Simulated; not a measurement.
# Si2N+ (triplet): from Hartree-Fock to the top rungs, cc-pVDZ, part 2 of 2

Gaussian basis; cc-pVDZ, core rule «outside noble gas», up to 11 orbitals frozen. Earlier steps stand in the parts before.

**7. CCSDT(Q) on ROHF**

Contents of in.yaml:

```yaml
crystal:
  periodic: [false, false, false]
  atoms:
    - {symbol: N, position_ang: [0.000000, 0.000000, -1.854900]}
    - {symbol: Si, position_ang: [0.000000, 0.000000, -0.194400]}
    - {symbol: Si, position_ang: [0.000000, 0.000000, 2.049300]}
basis:
  gaussian: {orbitals: cc-pVDZ}
total_charge: 1
magnetization: {spin_polarized: false, initial_magnetization: 2}
correlation: {method: ccsdt_q, electrons: outside_noble_gas}
```

Run with:

```console
> dft run in.yaml --threads 1 --pin off --events-out ev --progress --plain --max-ram 2393MiB
```

What it wrote (excerpt; [...] marks lines left out):

```text
Functional definition: HF
  name "HF"
  cite "Fock, Z. Phys. 61, 126 (1930) doi:10.1007/BF01340294"
  parent pbe
[...]
919 factors; integrals over basis functions are off by at most 1.8e-7 eV
[...]
mean field -17193.20477978 eV, -631.8386216842 hartree, gradient 1.9e-6 eV, S^2 2.000000; 20 other end points of the search recorded, 0 dependent functions left out
[...]
determinant -17193.20477978 eV, -631.8386216842 hartree, with singles and doubles -17201.70353783 eV, -632.1509452818 hartree
determinant -17192.96550773 eV, -631.8298285983 hartree, with singles and doubles -17201.33445943 eV, -632.1373819010 hartree
determinant -17192.90017430 eV, -631.8274276392 hartree, with singles and doubles -17201.40172930 eV, -632.1398540231 hartree
determinant -17191.80037992 eV, -631.7870109413 hartree, with singles and doubles -17201.04221012 eV, -632.1266419367 hartree
[...]
determinant -17192.90017430 eV, -631.8274276392 hartree, with singles and doubles -17201.41460999 eV, -632.1403273796 hartree
[...]
determinant -17192.92215243 eV, -631.8282353206 hartree, with singles and doubles -17201.69167090 eV, -632.1505091802 hartree
determinant -17192.92215243 eV, -631.8282353206 hartree, with singles and doubles -17201.70128152 eV, -632.1508623639 hartree
unrestricted determinant -17194.21951827 eV, -631.8759126358 hartree, S^2 2.7670
11 core orbitals not correlated: weight in the atoms' cores, before any rotation towards them, 1.000 or more for the frozen orbitals, at most 0.000 for the correlated occupied ones
reference -17193.20477978 eV, -631.8386216842 hartree; 7, 5 occupied and 32, 34 virtual orbitals, 919 factors
second order -7.41533027 eV of doubles, -0.10573522 eV of singles
cycle   1  -7.87685714 eV  change   -3.5e-1 eV  update   1.6e-1
[...]
cycle  57  -9.15863462 eV  change   -4.3e-7 eV  update   2.8e-7
perturbative correction -0.13719578 eV, -0.0050418518 hartree
Total energy: -17202.50061018 eV, -632.1802371503 hartree
```

It took 1.8 min on 1 thread of Arm Neoverse V1, shared host; peak memory 0.6 GiB.

From the report: correlation -9.2958 eV; T1 0.049; largest double amplitude 0.36.

**8. CCSDT(Q) on UHF**

in.yaml, as its differences from that of step 7:

```diff
@@ -9,3 +9,3 @@
 total_charge: 1
-magnetization: {spin_polarized: false, initial_magnetization: 2}
+magnetization: {spin_polarized: true, initial_magnetization: 2}
 correlation: {method: ccsdt_q, electrons: outside_noble_gas}
```

Same command.

What it wrote (excerpt; [...] marks lines left out):

```text
Functional definition: HF
  name "HF"
  cite "Fock, Z. Phys. 61, 126 (1930) doi:10.1007/BF01340294"
  parent pbe
[...]
919 factors; integrals over basis functions are off by at most 1.8e-7 eV
[...]
mean field -17194.21951827 eV, -631.8759126358 hartree, gradient 2.1e-6 eV, S^2 2.767039; 23 other end points of the search recorded, 0 dependent functions left out
determinant -17194.21951827 eV, -631.8759126358 hartree, with singles and doubles -17201.63708727 eV, -632.1485032686 hartree
determinant -17193.79499581 eV, -631.8603117233 hartree, with singles and doubles -17201.46926148 eV, -632.1423357847 hartree
determinant -17193.76171690 eV, -631.8590887459 hartree, with singles and doubles -17201.41899175 eV, -632.1404884064 hartree
determinant -17193.46241925 eV, -631.8480897601 hartree, with singles and doubles -17201.10321500 eV, -632.1288838246 hartree
[...]
determinant -17193.76171690 eV, -631.8590887459 hartree, with singles and doubles -17201.47108176 eV, -632.1424026790 hartree
determinant -17193.46241925 eV, -631.8480897601 hartree, with singles and doubles -17201.20199186 eV, -632.1325138073 hartree
determinant -17193.35955426 eV, -631.8443095413 hartree, with singles and doubles -17201.69474452 eV, -632.1506221336 hartree
11 core orbitals not correlated: weight in the atoms' cores, before any rotation towards them, 1.000 or more for the frozen orbitals, at most 0.000 for the correlated occupied ones
reference -17194.21951827 eV, -631.8759126358 hartree; 7, 5 occupied and 32, 34 virtual orbitals, 919 factors
second order -5.87822444 eV of doubles, -0.00000000 eV of singles
cycle   1  -6.68886463 eV  change   -8.1e-1 eV  update   1.2e-1
[...]
cycle  51  -8.15112139 eV  change   -2.4e-7 eV  update   1.8e-7
perturbative correction -0.16955795 eV, -0.0062311397 hartree
Total energy: -17202.54019761 eV, -632.1816919616 hartree
```

It took 98 s on 1 thread of Arm Neoverse V1, shared host; peak memory 0.48 GiB.

From the report: ⟨S²⟩ of the determinant 2.767 (pure triplet: 2.00); correlation -8.3207 eV; T1 0.101; largest double amplitude 0.47. The determinant of CCSDT(Q) (⟨S²⟩ 2.77) is far from a pure spin state, so its energy mixes those of several spin states; high orders of coupled cluster remove much of that, low ones don't.

**9. CASSCF and MRCISD+Q, 10 electrons in 11 orbitals**

in.yaml, as its differences from that of step 8:

```diff
@@ -9,3 +9,3 @@
 total_charge: 1
-magnetization: {spin_polarized: true, initial_magnetization: 2}
-correlation: {method: ccsdt_q, electrons: outside_noble_gas}
+magnetization: {spin_polarized: false, initial_magnetization: 2}
+correlation: {method: fic_mrcisd_q, electrons: outside_noble_gas, active_space: {window: {electrons: 10, orbitals: 11}, shells: [{species: "N", l: p, shell: 2}, {species: Si, l: s, shell: 3}, {species: Si, l: p, shell: 3}]}}
```

Launched as before.

What it wrote (excerpt; [...] marks lines left out):

```text
Functional definition: HF
  name "HF"
  cite "Fock, Z. Phys. 61, 126 (1930) doi:10.1007/BF01340294"
  parent pbe
[...]
919 factors; integrals over basis functions are off by at most 1.8e-7 eV
[...]
mean field -17193.20477978 eV, -631.8386216842 hartree, gradient 1.9e-6 eV, S^2 2.000000; 17 other end points of the search recorded, 0 dependent functions left out
reference -17193.20477978 eV, -631.8386216842 hartree; 18, 16 occupied and 32, 34 virtual orbitals, 919 factors
state -17197.13847349 eV, -631.9831822615 hartree
contracted CI cycle   1: correlation 0.00000000 eV, 0.0000000000 hartree, residual 1.85e1 eV
contracted CI cycle   2: correlation -4.76756785 eV, -0.1752048868 hartree, residual 3.24e0 eV
contracted CI cycle   3: correlation -4.92723674 eV, -0.1810726103 hartree, residual 7.54e-1 eV
contracted CI cycle   4: correlation -4.93592362 eV, -0.1813918475 hartree, residual 2.20e-1 eV
contracted CI cycle   5: correlation -4.93667425 eV, -0.1814194325 hartree, residual 7.25e-2 eV
contracted CI cycle   6: correlation -4.93675742 eV, -0.1814224889 hartree, residual 2.49e-2 eV
contracted CI cycle   7: correlation -4.93676643 eV, -0.1814228201 hartree, residual 7.60e-3 eV
contracted CI cycle   8: correlation -4.93676732 eV, -0.1814228526 hartree, residual 2.33e-3 eV
contracted CI cycle   9: correlation -4.93676741 eV, -0.1814228559 hartree, residual 8.18e-4 eV
state -17197.13847349 eV, -631.9831822615 hartree; corrected -17202.52282307 eV, -632.1810534592 hartree
Total energy: -17202.52282307 eV, -632.1810534592 hartree
Checks for a lower state left out: starts, orbital_swaps
```

It took 52 s on 1 thread of Arm Neoverse V1, shared host; peak memory 0.95 GiB.

From the report: 53,484 determinants; active occupations 1.98, 1.95, 1.93, 1.39, 1.39, 0.58, 0.58, 0.08, 0.06, 0.06, 0.02.

**10. CASSCF and NEVPT2, 10 electrons in 11 orbitals**

Contents of in.yaml:

```yaml
crystal:
  periodic: [false, false, false]
  atoms:
    - {symbol: N, position_ang: [0.000000, 0.000000, -1.854900]}
    - {symbol: Si, position_ang: [0.000000, 0.000000, -0.194400]}
    - {symbol: Si, position_ang: [0.000000, 0.000000, 2.049300]}
basis:
  gaussian: {orbitals: cc-pVDZ}
total_charge: 1
magnetization: {spin_polarized: false, initial_magnetization: 2}
correlation: {method: sc_nevpt2, electrons: outside_noble_gas, active_space: {window: {electrons: 10, orbitals: 11}, shells: [{species: "N", l: p, shell: 2}, {species: Si, l: s, shell: 3}, {species: Si, l: p, shell: 3}]}}
```

The command is unchanged.

What it wrote (excerpt; [...] marks lines left out):

```text
Functional definition: HF
  name "HF"
  cite "Fock, Z. Phys. 61, 126 (1930) doi:10.1007/BF01340294"
  parent pbe
[...]
919 factors; integrals over basis functions are off by at most 1.8e-7 eV
[...]
mean field -17193.20477978 eV, -631.8386216842 hartree, gradient 1.9e-6 eV, S^2 2.000000; 17 other end points of the search recorded, 0 dependent functions left out
reference -17193.20477978 eV, -631.8386216842 hartree; 18, 16 occupied and 32, 34 virtual orbitals, 919 factors
state -17197.13847349 eV, -631.9831822615 hartree
state -17197.13847349 eV, -631.9831822615 hartree; corrected -17201.49255942 eV, -632.1431919683 hartree
Total energy: -17201.49255942 eV, -632.1431919683 hartree
Checks for a lower state left out: starts, orbital_swaps
```

It took 45 s on 1 thread of Arm Neoverse V1, shared host.

From the report: 53,484 determinants; active occupations 1.98, 1.95, 1.93, 1.39, 1.39, 0.58, 0.58, 0.08, 0.06, 0.06, 0.02.

**11. Natural occupations**

Natural occupations of the CASSCF valence state about the gap (report; correlated orbitals 1 to 10): 1.976, 1.951, 1.926, 1.389, 1.389, 0.579, 0.579, 0.076, 0.059, 0.059. The count of effectively unpaired electrons, Σ n²(2 − n)², is 2.88; a single determinant of this spin has 2.

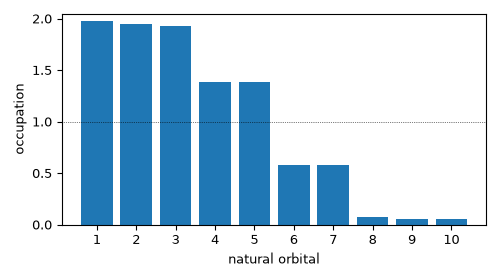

Natural occupations of the CASSCF valence state.

**12. All levels against the top one**

No level here is safe as a reference; RCCSDT(Q) serves as a yardstick only. Rows without a time are mean-field rows or come out of runs for another level: lower rungs of the coupled-cluster runs, CASSCF and MRCISD of the multireference runs, or the Hartree-Fock search.

Differences are taken before rounding.

| method | energy from the lowest ROHF (kcal/mol) | from RCCSDT(Q) (kcal/mol) | time |
| --- | --- | --- | --- |
| ROHF | 0.00 | +214.37 |  |
| UHF | -23.40 | +190.97 |  |
| RMP2 | -173.44 | +40.93 |  |
| UMP2 | -158.96 | +55.41 |  |
| CISD | -173.40 | +40.97 | 7.5 s |
| RCCSD | -196.28 | +18.09 |  |
| UCCSD | -196.77 | +17.60 |  |
| RCCSD(T) | -207.83 | +6.54 | 25 s |
| UCCSD(T) | -206.29 | +8.08 | 27 s |
| BCCD(T) | -207.56 | +6.81 | 28 s |
| RCCSDT | -211.20 | +3.16 |  |
| UCCSDT | -211.37 | +3.00 |  |
| RCCSDT(Q) | -214.37 | 0 | 1.8 min |
| UCCSDT(Q) | -215.28 | -0.91 | 98 s |
| CASSCF valence | -90.71 | +123.65 |  |
| NEVPT2 valence | -191.12 | +23.25 | 45 s |
| MRCISD valence | -204.56 | +9.81 |  |
| MRCISD+Q valence | -214.88 | -0.51 | 52 s |

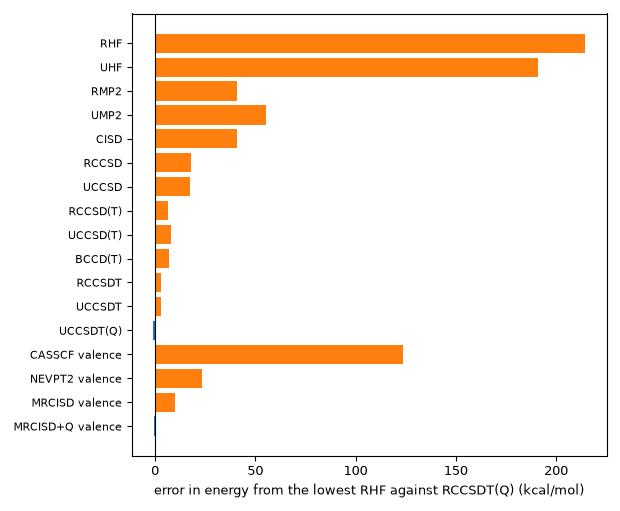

Deviations from RCCSDT(Q), method by method.

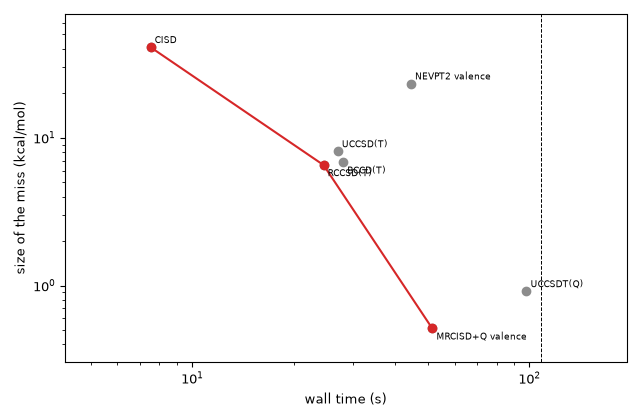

Accuracy for the time spent; red marks the levels that beat every quicker one drawn (of those quicker than the yardstick), and the dashed line is the time of RCCSDT(Q). Times are from a shared host.

**13. Results**

What follows sums up all 2 parts.

| quantity | value |
| --- | --- |
| RCCSDT(Q) from the ROHF energy | -9.2959 eV |
| RMP2 from RCCSDT(Q) | +40.93 kcal/mol |
| UMP2 from RCCSDT(Q) | +55.41 kcal/mol |
| RCCSD from RCCSDT(Q) | +18.09 kcal/mol |
| RCCSD(T) from RCCSDT(Q) | +6.54 kcal/mol |
| UCCSD(T) from RCCSDT(Q) | +8.08 kcal/mol |
| UCCSDT(Q) from RCCSDT(Q) | -0.91 kcal/mol |
| NEVPT2 valence from RCCSDT(Q) | +23.25 kcal/mol |
| MRCISD+Q valence from RCCSDT(Q) | -0.51 kcal/mol |
| T1 diagnostic | 0.042 |
| effectively unpaired electrons | 2.88 |

In words: RCCSD(T) lands +6.54 kcal/mol from the yardstick (3.0 % of the correlation energy). CCSD(T) misses by +6.54 kcal/mol on the restricted determinant and by +8.08 kcal/mol on the unrestricted one; the two need not hold the same state or core. The occupations show strong static correlation (2.9 unpaired electrons where one determinant has 2). Warnings: spin contamination.

With open shells the CI space here admits some higher excitations, so it is larger than plain CISD.
